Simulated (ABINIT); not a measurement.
**Excitons of Mg2Ge (Fm-3m): kernels and approximations**

Aim: the absorption spectrum of Mg2Ge (Fm-3m) with electron-hole interaction, and what each part of the kernel does.

Main program and level: ABINIT 10.8.3; PBE and many-body steps on it, plane waves.

The database entry behind the starting cell differs from later determinations by our own check (0.1 to 0.3 % short, probably kX units), so it need not match the best structure at ambient conditions.

## 1. The starting structure

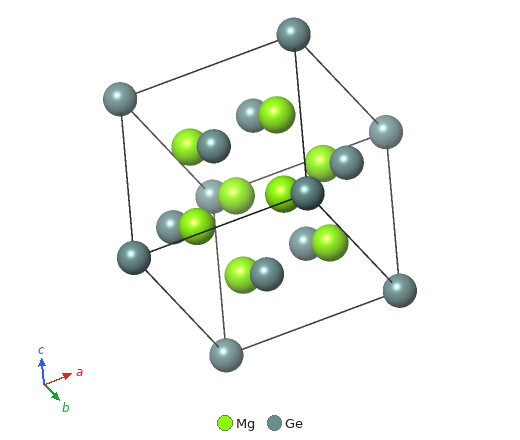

The starting structure, seen from a free direction (magnesium green, germanium teal). This picture shows the conventional cell, with its axes. Some periodic images of atoms are drawn too.

The cell and positions come from the Crystallography Open Database and are kept as given unless a step says otherwise.

## 2. Empty states on the mesh, 4×4×4 mesh, 120 bands

This step: ABINIT 10.8.3; DFT, PBE, plane waves, norm-conserving pseudopotentials.

The sums over transitions need many empty states on a uniform mesh; this step solves for them.

The input, run.abi:

```
acell 3*1.0 Angstrom
rprim 
  -0.000000000000 3.189000000000 3.189000000000
  3.189000000000 -0.000000000000 3.189000000000
  3.189000000000 3.189000000000 -0.000000000000
ntypat 2
znucl 12 32
natom 3
typat 1 1 2
xred 
  0.250000000000 0.250000000000 0.250000000000
  0.750000000000 0.750000000000 0.750000000000
  0.000000000000 0.000000000000 0.000000000000
pp_dirpath "pseudos"
pseudos "Mg.upf, Ge.upf"
ecut 56
ngkpt 4 4 4
nshiftk 1
shiftk 0 0 0
kptopt 1
chksymbreak 0
iscf -2
irdden 1
istwfk *1
nband 120
nbdbuf 10
tolwfr 1e-09
nstep 60
prtvol 0
indata_prefix "in"
outdata_prefix "out"
tmpdata_prefix "tmp"
```

Launch:

```sh
> OMP_NUM_THREADS=1 mpirun -n 4 abinit run.abi > log
```

Numbers of over 12 decimals in the logs are rounded to 6 here.

The log of the run:

```text
.Version 10.8.3 of ABINIT. v10.8.2 released Aug 2026.

 Symmetries : space group Fm -3 m (#225); Bravais cF (face-center cubic)
[... echo of the input left out ...]
== DATASET  1 ==================================================================
-   mpi_nproc: 4, omp_nthreads: 1 (-1 if OMP is not activated)

--- !DatasetInfo
iteration_state: {dtset: 1, }
dimensions: {natom: 3, nkpt: 8, mband: 120, nsppol: 1, nspinor: 1, nspden: 1, mpw: 8801, }
cutoff_energies: {ecut:  56.0, pawecutdg:  -1.0, }
[...]
2.43599    2.43599    2.48237    2.48237    2.48237    2.50103    2.50103    2.50103
   2.54261    2.54369    2.54369    2.54369    2.55226    2.55226    2.55226    2.60773
 prteigrs : prtvol=0 or 1, do not print more k-points.

== END DATASET(S) ==============================================================
================================================================================

 -outvars: echo values of variables after computation  --------
            nband         120
             nkpt           8
          spgroup         225
 [... the other variables as echoed above ...]

 Calculation completed.
```

Wall time 34 s (4 MPI ranks of AMD EPYC 9R45, shared host); peak memory 0.53 GiB; 2.3 min of CPU time.

Numbers from this step:

* gap: 0.1350 eV
* k of the valence top: 0, 0, 0
* k of the conduction bottom: 0.5, 0.5, 0
* least direct gap: 1.045 eV
* k points computed: 8
* lowest point of the top converged band, above the valence top: 61.8602 eV

On this mesh the gap is 0.135 eV.

The density comes from a self-consistent run that is not shown.

## 3. Screening, 4×4×4 mesh, 110 bands, screening to 119.7 eV

The RPA dielectric matrix is built and inverted for each q.

This step: RPA screening on PBE, plane waves, norm-conserving pseudopotentials.

Changes to run.abi since step 2:

```diff
@@ -21,10 +21,11 @@
 chksymbreak 0
-iscf -2
-irdden 1
 istwfk *1
-nband 120
-nbdbuf 10
-tolwfr 1e-09
-nstep 60
-prtvol 0
+occopt 1
+irdwfk 1
+optdriver 3
+nband 110
+ecuteps 4.4
+inclvkb 2
+awtr 1
+symchi 1
 indata_prefix "in"
```

The log of the run:

```text
.Version 10.8.3 of ABINIT. v10.8.2 released Aug 2026.

 Symmetries : space group Fm -3 m (#225); Bravais cF (face-center cubic)
[... echo of the input left out ...]
== DATASET  1 ==================================================================
-   mpi_nproc: 4, omp_nthreads: 1 (-1 if OMP is not activated)

--- !DatasetInfo
iteration_state: {dtset: 1, }
dimensions: {natom: 3, nkpt: 8, mband: 110, nsppol: 1, nspinor: 1, nspden: 1, mpw: 8801, }
cutoff_energies: {ecut:  56.0, pawecutdg:  -1.0, }
[...]
--------------------------------------------------------------------------------
[... chi0 elements left out ...]
 For q-point:  0.000010 0.000020 0.000030
  dielectric constant =  37.3294
  dielectric constant without local fields =  41.9590

  Average fulfillment of the sum rule on Im[epsilon] for q-point    1 :     35.87  [%]
[... wings left out ...]
  q-point number  2        q = ( 0.250000, 0.000000, 0.000000) [r.l.u.]
--------------------------------------------------------------------------------
[... chi0 elements left out ...]
  Average fulfillment of the sum rule on Im[epsilon] for q-point    2 :     40.96  [%]

 [... 6 further q-points ...]
```

Elapsed: 47 s, on 4 MPI ranks; peak memory 2.1 GiB; 3.1 min of CPU time.

This step gave:

- ε∞ with local fields, on this mesh, along the program's q direction: 37.33
- the same without local fields: 41.96
- plasma frequency: 29.88 eV
- plane waves in the screening matrix: 181

Local fields lower ε∞ by 11 %.

## 4. Self-energy, 4×4×4 mesh, 110 bands, screening to 119.7 eV

The self-energy is evaluated for the states that the input lists, and the levels follow from it, in one-shot runs by the linearised quasiparticle equation.

This step: G0W0 on PBE, plane waves, norm-conserving pseudopotentials.

Changes to run.abi since step 3:

```diff
@@ -24,8 +24,17 @@
 irdwfk 1
-optdriver 3
+optdriver 4
 nband 110
+gwcalctyp 0
+ecutsigx 56
+symsigma 1
+nkptgw 2
+kptgw 
+  0.0000000000 0.0000000000 0.0000000000
+  0.5000000000 0.5000000000 0.0000000000
+bdgw 
+  19 25
+  20 23
 ecuteps 4.4
-inclvkb 2
-awtr 1
-symchi 1
+irdscr 1
+ppmodel 1
 indata_prefix "in"
```

The log of the run:

```text
.Version 10.8.3 of ABINIT. v10.8.2 released Aug 2026.

 Symmetries : space group Fm -3 m (#225); Bravais cF (face-center cubic)
[... echo of the input left out ...]
== DATASET  1 ==================================================================
-   mpi_nproc: 4, omp_nthreads: 1 (-1 if OMP is not activated)

--- !DatasetInfo
iteration_state: {dtset: 1, }
dimensions: {natom: 3, nkpt: 8, mband: 110, nsppol: 1, nspinor: 1, nspden: 1, mpw: 8801, }
cutoff_energies: {ecut:  56.0, pawecutdg:  -1.0, }
[...]
Band     E0 <VxcDFT>   SigX SigC(E0)      Z dSigC/dE  Sig(E)    E-E0       E
[...]
22   5.099  -8.133  -4.808  -3.450   0.789  -0.267  -8.232  -0.098   5.000
       23   5.507  -9.743  -6.202  -3.517   0.783  -0.278  -9.724   0.019   5.526

== END DATASET(S) ==============================================================
================================================================================

 -outvars: echo values of variables after computation  --------
           etotal      0.0000000000E+00
            nband         110
             nkpt           8
          spgroup         225
 [... the other variables as echoed above ...]

 Calculation completed.
```

The job ended after 7.4 s (4 MPI ranks; peak memory 1.8 GiB; 29 s of CPU time).

Numbers from this step:

- G0W0 gap on the points computed: 0.4040 eV
- starting gap on the mesh: 0.1350 eV
- k of the valence top: 0, 0, 0
- k of the conduction bottom: 0.5, 0.5, 0
- least direct G0W0 gap on the computed points: 1.600 eV

The gap on the mesh goes from 0.13 eV to 0.40 eV, a correction of +0.27 eV.

The gap opens by 0.269 eV; the next steps shift the empty bands rigidly by 0.269 eV. The least direct G0W0 gap is 1.600 eV, so this shift leaves the direct transitions −0.29 eV off.

## 5. Excitons

Light makes an electron and a hole together. The Bethe-Salpeter equation adds their screened attraction and their exchange, in a window of bands around the gap.

This step: Bethe-Salpeter equation on PBE with a scissors shift, plane waves, norm-conserving pseudopotentials.

Changes to run.abi since step 4:

```diff
@@ -24,17 +24,17 @@
 irdwfk 1
-optdriver 4
-nband 110
-gwcalctyp 0
-ecutsigx 56
-symsigma 1
-nkptgw 2
-kptgw 
-  0.0000000000 0.0000000000 0.0000000000
-  0.5000000000 0.5000000000 0.0000000000
-bdgw 
-  19 25
-  20 23
-ecuteps 4.4
+optdriver 99
+bs_calctype 1
+mbpt_sciss 0.269 eV
+bs_loband 19
+nband 26
+bs_exchange_term 1
+bs_coulomb_term 11
+bs_coupling 0
+bs_algorithm 1
+bs_freq_mesh 0 7 0.05 eV
+zcut 0.15 eV
+ecuteps 4
+ecutwfn 28
+inclvkb 2
 irdscr 1
-ppmodel 1
 indata_prefix "in"
```

The log of the run:

```text
.Version 10.8.3 of ABINIT. v10.8.2 released Aug 2026.

 Symmetries : space group Fm -3 m (#225); Bravais cF (face-center cubic)
[... echo of the input left out ...]
== DATASET  1 ==================================================================
-   mpi_nproc: 4, omp_nthreads: 1 (-1 if OMP is not activated)

--- !DatasetInfo
iteration_state: {dtset: 1, }
dimensions: {natom: 3, nkpt: 8, mband: 26, nsppol: 1, nspinor: 1, nspden: 1, mpw: 3138, }
cutoff_energies: {ecut:  28.0, pawecutdg:  -1.0, }
electrons: {nelect:   4.20000000E+01, charge:   0.00000000E+00, occopt:   1.00000000E+00, tsmear:   1.00000000E-02, }

 Exciton: Calculation of dielectric properties by solving the Bethe-Salpeter equation
 in frequency domain and reciprocal space on a transitions basis set.
 Based on a program developed by L. Reining, V. Olevano, F. Sottile,
 S. Albrecht, and G. Onida. Incorporated in ABINIT by M. Giantomassi.

.Using double precision arithmetic ; gwpc =  8

[... cell and pseudopotentials left out ...]
--------------------------------------------------------------------------------

 ==== K-mesh for the wavefunctions ====
 Number of points in the irreducible wedge :     8
[... list of points left out ...]
 Together with 48 symmetry operations and time-reversal symmetry
 yields    64 points in the full Brillouin Zone.

 ==== Q-mesh for the screening function ====
 Number of points in the irreducible wedge :     8
[... list of points left out ...]
 Together with 48 symmetry operations and time-reversal symmetry
 yields    64 points in the full Brillouin Zone.

 vcoul_init : cutoff-mode = AUXILIARY_FUNCTION
 q-points for optical limit:   1
     1)      0.000010    0.000020    0.000030
 setmesh: FFT mesh size selected  =    27x   27x   27
          total number of points  =        19683

 ==== Fundamental parameters for the solution of the Bethe-Salpeter equation: ====
 Algorithm: Direct diagonalization.
 Dimension of the v, W matrices,  npweps  = 169
 Cutoff for the wavefunctions,    npwwfn  = 3119
 Number of k-points in the IBZ,   nkibz   = 8
 Highest empty band included,     nband   = 26
 === Spin UP ===
 Number of resonant transitions          960
 Lowest occupied state                   19
 Highest occupied state                  21
 Lowest unoccupied state                 22
 Highest unoccupied state                26
 Minimum frequency [eV]           Emin    =   0.00
 Maximum frequency [eV]           Emax    =   7.00
 Frequency step [eV]              dE      =   0.05
 Lorentzian broadening [eV]       eta     =   0.15
 RPA L0 with KS energies and KS wavefunctions
 Scissors operator energy [eV] =          0.27
 Local fields effects (v term) included
 Excitonic effects (W term) included
 Full W_GG' included
 W is read from an external SCR file
 Resonant-only calculation (Hermitian case)

 Calculating epsilon_Macro(q-->0,w), along the following directions:
 q = (  1.107498  0.000000  0.000000) [r.l.u.]
 q = (  0.000000  1.107498  0.000000) [r.l.u.]
 q = (  0.000000  0.000000  1.107498) [r.l.u.]
 q = (  0.000000  0.959121  0.959121) [r.l.u.]
 q = (  0.959121  0.000000  0.959121) [r.l.u.]
 q = (  0.959121  0.959121  0.000000) [r.l.u.]
 Number of electrons calculated from density =   41.8684; Expected =   42.0000
 average of density, n =  0.095652
 r_s =    1.3565
 omega_plasma =   29.8335 [eV]

. Writing resonant excitonic Hamiltonian on file out_BSR; file size=   0.01 [Gb].
 Direct diagonalization of the resonant excitonic Hamiltonian, Matrix size= 960
. Using LAPACK sequential version.
 Excitonic eigenvalues in eV up to n=   32
   1.25491   1.25524   1.25531   1.91256   1.92074   1.92125   1.93944   1.93980
   1.93991   1.95388   1.95393   2.03553   2.03598   2.05150   2.05968   2.05974
   2.06396   2.06464   2.06466   2.07202   2.07206   2.07208   2.07542   2.07545
   2.07550   2.07723   2.07730   2.35858   2.36286   2.36318   2.37327   2.37355

 First excitonic eigenvalue=    1.25 [eV]
 Last  excitonic eigenvalue=   13.71 [eV]

 GW  direct gap       1.31  0.00 [eV]
 EXC direct gap       1.25  0.00 [eV]
 EXC binding energy   0.06  0.00 [eV]

 Excitonic eigenvalues up to the GW energy gap [eV]
  1 (  1.25  0.00)
  2 (  1.26  0.00)
  3 (  1.26  0.00)

 Macroscopic dielectric function:
 omega [eV] <KS_RPA_nlf>  <GW_RPA_nlf>  <BSE>
   0.0000  41.8100   0.0000  36.7588   0.0000  40.4535   0.0000
   0.0500  41.8431   0.2100  36.7791   0.1260  40.4819   0.1772
   0.1000  41.9429   0.4235  36.8403   0.2533  40.5673   0.3567
   0.1500  42.1110   0.6442  36.9428   0.3833  40.7108   0.5408
   0.2000  42.3498   0.8764  37.0878   0.5174  40.9140   0.7319
   0.2500  42.6631   1.1248  37.2766   0.6572  41.1795   0.9330
   0.3000  43.0557   1.3953  37.5113   0.8045  41.5104   1.1471
   0.3500  43.5343   1.6952  37.7942   0.9614  41.9111   1.3781
   0.4000  44.1072   2.0340  38.1285   1.1304  42.3869   1.6307
   0.4500  44.7849   2.4243  38.5182   1.3146  42.9445   1.9104

 Writing KS-RPA macroscopic dielectric function without local fields to file: out_RPA_NLF_MDF
 Writing GW-RPA macroscopic dielectric function without local fields to file: out_GW_NLF_MDF
 Writing EXC Macroscopic dielectric function to file: out_EXC_MDF

== END DATASET(S) ==============================================================
================================================================================

 -outvars: echo values of variables after computation  --------
           etotal      0.0000000000E+00
            nband          26
             nkpt           8
          spgroup         225
 [... the other variables as echoed above ...]

 Calculation completed.
```

Run time: 21 s. Hardware: 4 MPI ranks; peak memory 0.6 GiB.

This step gave:

| Quantity | Value |
| --- | --- |
| direct gap of the transition levels | 1.314 eV |
| transitions in the window | 960 |
| first strong exciton (over a fiftieth of the strongest listed) | 1.255 eV |
| lowest state | 1.255 eV |
| binding of the lowest state below the direct gap | 0.05958 eV |
| Coulomb term of one mesh cell | 0.06816 eV |

The binding is 0.87 times the screened Coulomb term of one mesh cell (0.07 eV), so it is not shown settled.

The lowest state lies at 1.255 eV, 0.060 eV under the direct gap.

Lines within 3 meV are set at the lowest of them, and the highest group, which the list may cut short, is left out; lines within 3 meV are set at the lowest of them, and the highest group, which the list may cut short, is left out. Exciton lines, with heights relative to the strongest:

```csv
position (eV),lines merged,"oscillator strength, relative"
1.255,3,93
1.913,1,65
1.921,2,100
1.939,3,0.2
1.954,2,15
2.035,2,36
```

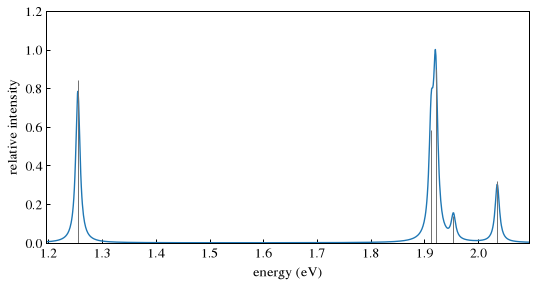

The exciton spectrum, broadened with Lorentzians of width 0.0098 eV; bars mark the lines.

The ε₂ has structure finer than the step of the table below, so its rows give means over 0.5 eV, whole bins alone (the curve runs from 0 to 6.95 eV). Peaks (eV: height): BSE 1.25: 46.1, 1.95: 98.4, 2.75: 84.2; no electron-hole interaction 1.30: 31.9, 2.10: 83.8, 2.85: 109; Kohn-Sham, no shift 1.05: 32.1, 1.80: 82.8, 2.60: 108.

Mean over the three Cartesian directions of q; broadening 0.15 eV; transition window only. Limits: finite bands, cutoff and mesh; no spin-orbit coupling; exciton not shown settled in the k mesh. The ε₂ by photon energy; means over each step:

```csv
photon energy (eV),BSE,no electron-hole interaction,"Kohn-Sham, no shift"
0.5,2.43,1.63,3.35
1.0,18.3,9.85,21.0
1.5,31.4,21.9,30.6
2.0,68.4,56.7,55.3
2.5,46.1,46.9,76.4
3.0,44.3,70.0,29.3
3.5,12.1,17.7,18.6
4.0,13.3,16.9,7.96
4.5,3.78,4.15,3.52
5.0,3.12,3.27,3.39
5.5,3.56,3.60,2.68
6.0,2.20,2.30,2.79
6.5,3.32,3.17,2.67
```

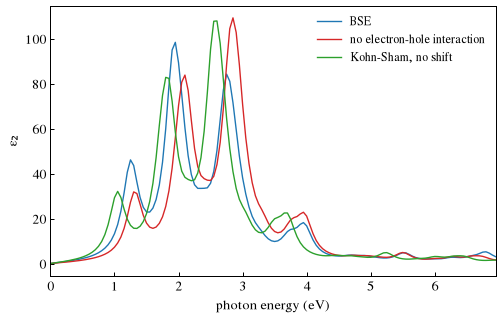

ε₂ against photon energy.

## 6. Triplet (no exchange term)

Changes to run.abi since step 5:

```diff
@@ -28,4 +28,4 @@
 bs_loband 19
-nband 26
-bs_exchange_term 1
+nband 25
+bs_exchange_term 0
 bs_coulomb_term 11
@@ -33,3 +33,3 @@
 bs_algorithm 1
-bs_freq_mesh 0 7 0.05 eV
+bs_freq_mesh 0 5 0.05 eV
 zcut 0.15 eV
```

The log of the run:

```text
.Version 10.8.3 of ABINIT. v10.8.2 released Aug 2026.

 Symmetries : space group Fm -3 m (#225); Bravais cF (face-center cubic)
[... echo of the input left out ...]
== DATASET  1 ==================================================================
-   mpi_nproc: 4, omp_nthreads: 1 (-1 if OMP is not activated)

--- !DatasetInfo
iteration_state: {dtset: 1, }
dimensions: {natom: 3, nkpt: 8, mband: 25, nsppol: 1, nspinor: 1, nspden: 1, mpw: 3138, }
cutoff_energies: {ecut:  28.0, pawecutdg:  -1.0, }
electrons: {nelect:   4.20000000E+01, charge:   0.00000000E+00, occopt:   1.00000000E+00, tsmear:   1.00000000E-02, }

 Exciton: Calculation of dielectric properties by solving the Bethe-Salpeter equation
 in frequency domain and reciprocal space on a transitions basis set.
 Based on a program developed by L. Reining, V. Olevano, F. Sottile,
 S. Albrecht, and G. Onida. Incorporated in ABINIT by M. Giantomassi.

.Using double precision arithmetic ; gwpc =  8

[... cell and pseudopotentials left out ...]
--------------------------------------------------------------------------------

 ==== K-mesh for the wavefunctions ====
 Number of points in the irreducible wedge :     8
[... list of points left out ...]
 Together with 48 symmetry operations and time-reversal symmetry
 yields    64 points in the full Brillouin Zone.

 ==== Q-mesh for the screening function ====
 Number of points in the irreducible wedge :     8
[... list of points left out ...]
 Together with 48 symmetry operations and time-reversal symmetry
 yields    64 points in the full Brillouin Zone.

 vcoul_init : cutoff-mode = AUXILIARY_FUNCTION
 q-points for optical limit:   1
     1)      0.000010    0.000020    0.000030
 setmesh: FFT mesh size selected  =    27x   27x   27
[...]
q = (  0.959121  0.959121  0.000000) [r.l.u.]
 Number of electrons calculated from density =   41.8684; Expected =   42.0000
 average of density, n =  0.095652
 r_s =    1.3565
 omega_plasma =   29.8335 [eV]

. Writing resonant excitonic Hamiltonian on file out_BSR; file size=   0.00 [Gb].
 Direct diagonalization of the resonant excitonic Hamiltonian, Matrix size= 768
. Using LAPACK sequential version.
 Excitonic eigenvalues in eV up to n=   32
   1.23356   1.23421   1.23434   1.86371   1.87702   1.87835   1.92247   1.93169
   1.93195   1.94735   1.94746   2.02108   2.02183   2.04282   2.05272   2.05298
   2.05740   2.06373   2.06375   2.07052   2.07056   2.07056   2.07322   2.07328
   2.07547   2.07550   2.07555   2.34448   2.34691   2.34780   2.35152   2.35974

 First excitonic eigenvalue=    1.23 [eV]
 Last  excitonic eigenvalue=   12.68 [eV]

 GW  direct gap       1.31  0.00 [eV]
 EXC direct gap       1.23  0.00 [eV]
 EXC binding energy   0.08  0.00 [eV]

 Excitonic eigenvalues up to the GW energy gap [eV]
  1 (  1.23  0.00)
  2 (  1.23  0.00)
  3 (  1.23  0.00)

 Macroscopic dielectric function:
 omega [eV] <KS_RPA_nlf>  <GW_RPA_nlf>  <BSE>
   0.0000  41.6704   0.0000  36.6255   0.0000  43.8472   0.0000
   0.0500  41.7035   0.2099  36.6458   0.1259  43.8807   0.2094
   0.1000  41.8034   0.4233  36.7069   0.2532  43.9815   0.4216
[...]
0.4000  43.9670   2.0335  37.9946   1.1300  46.1328   1.9360
   0.4500  44.6445   2.4237  38.3841   1.3141  46.7936   2.2714

 Writing KS-RPA macroscopic dielectric function without local fields to file: out_RPA_NLF_MDF
 Writing GW-RPA macroscopic dielectric function without local fields to file: out_GW_NLF_MDF
 Writing EXC Macroscopic dielectric function to file: out_EXC_MDF

== END DATASET(S) ==============================================================
================================================================================

 -outvars: echo values of variables after computation  --------
           etotal      0.0000000000E+00
            nband          25
             nkpt           8
          spgroup         225
 [... the other variables as echoed above ...]

 Calculation completed.
```

It took 14 s on 4 MPI ranks; peak memory 0.59 GiB; 54 s of CPU time.

The lowest triplet lies at 1.234 eV; without spin-orbit coupling triplets are dark, so no spectrum is read.

[end of part 1 of 3]

[Paths, hosts, dates, memory and timing lines, banners, echoed tables and standing remarks are left out of the program output.]

[Logs are printed without paths, hosts, clocks, repeated set-up lines and the standing remarks that a program may print on its own settings, such as how far it seeks lower states.]

[Runs of the session that timed out or met a known fault of the program may be left out.]

[Hosts, paths, dates, database ids (printed as entryN), source tags and the programs' standing remarks are cut or masked in the printed files.]

[G0W0 gaps are taken among the corrected bands and points alone; a level outside them can change the order at an edge.]

[Where the unnamed code stands beside ABINIT at settings called matched, ABINIT's density can come from a denser mesh and the files from another edition; pairs whose starting gaps differed by over 0.03 eV were left out, so agreement reads better than it is.]
